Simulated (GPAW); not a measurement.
# Real and imaginary parts of ε for LiCl

LiCl in the cubic space group Fm3̄m, a = 5.130 Å. GPAW computed the response with LDA, in the random-phase approximation with local fields, on a mesh of 13 × 13 × 13 k-points, with Lorentzian lines of 0.20 eV full width, widened afterwards by a Gaussian of 0.49 eV to dampen the ripples of the k-mesh.

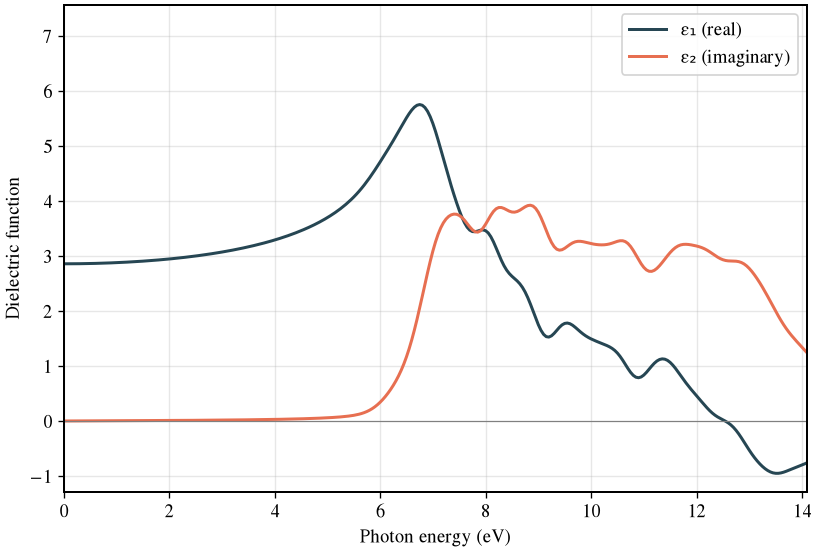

**What refractive index does the plot give for light well below the gap?** √2.86 = 1.69.

**At which photon energy is ε₂ largest?** At 8.8 eV, though the peak at 7.4 eV comes close.

Small bumps, above all near the onset, can be left over from the k-mesh. No excitons are included, and in a crystal with so wide a gap they dominate the measured onset. Since LDA tends to underestimate gaps, a measured spectrum probably starts at higher energy, and what the run absorbs below the true gap is an error of the functional.

Wall times in the study that this comes from, which may hold more runs than are used here (GPAW, LDA, LiCl, 2 atoms, cutoff 500 eV), all on 1 thread of Arm Neoverse V1, shared host:

| run | k-mesh | local-field cutoff | wall time |
| --- | --- | --- | --- |
| SCF | 8×8×8 | – | 3.8 s |
| states at fixed density | 13×13×13 | – | 27 s |
| dielectric function | 13×13×13 | 50 eV | 5.1 s |

Each time is that of one step. Some steps read the files of earlier runs, which need not all be listed here.
